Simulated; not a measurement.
Single-point calculation, with input and output: SiAsNH6

- system: SiAsNH6, SMILES N[AsH][SiH3]
- method: RKS r2SCAN0-D4/def2-TZVPP

The geometry comes from this level: PBE0-D4/def2-TZVP.

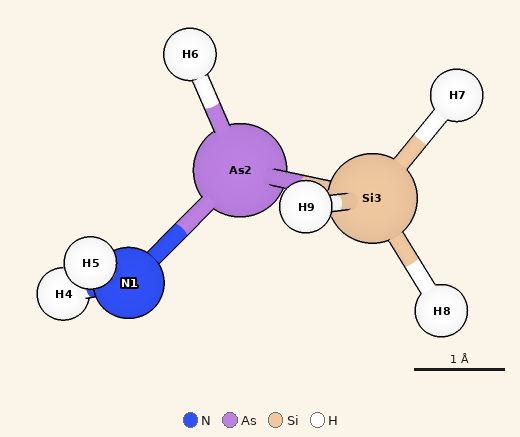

Fig. 1: The input geometry (ball-and-stick view, seen at a tilt; atoms are numbered from 1 in the order of the input). Bond lengths as drawn: As–H 1.54 Å, As–N 1.86 Å, As–Si 2.37 Å, H–N 1.01 Å and H–Si 1.48 to 1.49 Å.

**The input**
```yaml
crystal:
  periodic: [false, false, false]
  atoms:
    - {symbol: N, position_ang: [-1.101086, 0.718983, -1.145642]}
    - {symbol: As, position_ang: [0.735085, 0.438144, -0.988942]}
    - {symbol: Si, position_ang: [0.557260, -1.064698, 0.828624]}
    - {symbol: H, position_ang: [-1.303717, 1.291361, -1.954264]}
    - {symbol: H, position_ang: [-1.525332, 1.144265, -0.332311]}
    - {symbol: H, position_ang: [1.144072, 1.592639, -0.059758]}
    - {symbol: H, position_ang: [1.889510, -1.194007, 1.477890]}
    - {symbol: H, position_ang: [0.123928, -2.393315, 0.326652]}
    - {symbol: H, position_ang: [-0.431220, -0.579672, 1.830649]}
basis:
  gaussian: {orbitals: def2-TZVPP}
hamiltonian: {xc: {name: r2SCAN0}, dispersion: d4}
output: {orbitals: {seedname: orbitals}}
```

Run on 4 CPU threads, shared host.

**The program's output**
```
Functional definition: r2SCAN0
  name "r2SCAN0"
  cite "Bursch, Neugebauer, Ehlert & Grimme, J. Chem. Phys. 156, 134105 (2022) doi:10.1063/5.0086040"
  cite "Furness, Kaplan, Ning, Perdew & Sun, J. Phys. Chem. Lett. 11, 8208 (2020) doi:10.1021/acs.jpclett.0c02405"
  cite "Furness, Kaplan, Ning, Perdew & Sun, J. Phys. Chem. Lett. 11, 9248 (2020) doi:10.1021/acs.jpclett.0c03077"
  parent r2scan
  parameter a = 0.25
  parameter k0 = 0.174
  parameter k1 = 0.065
  parameter a1 = 4.9479
  exchange = (1 - a)*r2scan_x(k0 = k0, k1 = k1, a1 = a1) + a*exact_x
  correlation = r2scan_c
1223 factors; their error is unknown
mean field evaluation 1: about -70299.7160 eV, gradient 5.2e1 eV
mean field evaluation 2: about -70291.4536 eV, gradient 7.6e1 eV
mean field evaluation 4: about -70304.7931 eV, gradient 2.0e0 eV
mean field evaluation 8: about -70304.8049 eV, gradient 3.5e-2 eV
mean field evaluation 16: about -70305.0685 eV, gradient 5.1e-5 eV
mean field -70305.06852664 eV, -2583.6636138671 hartree, gradient 5.1e-5 eV, S^2 0.000000; 0 other end points of the search recorded, 0 dependent functions left out
reference -70305.06853635 eV, -2583.6636142239 hartree; 30, 30 occupied and 175, 175 virtual orbitals, 1223 factors
Total energy: -70305.12005750 eV, -2583.6655075912 hartree
```

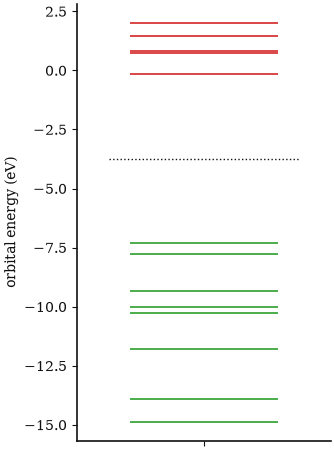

Fig. 2: Orbital energies near the frontier; the dotted line parts filled from empty levels, and levels within 0.02 eV of each other stand side by side. Highest filled −7.29 eV, lowest empty −0.17 eV, 7.12 eV apart.

**Summary**

| quantity | value |
| --- | --- |
| outcome | converged |
| total energy | −70305.1201 eV |
| mean-field energy | −70305.0685 eV |
| dispersion energy | −0.0515 eV |
| SCF solution under orbital rotations | stable |
| HOMO | −7.29 eV |
| LUMO | −0.17 eV |
| wall time | 2.4 s (CPU time 8 s) |
| peak memory | 0.51 GiB |
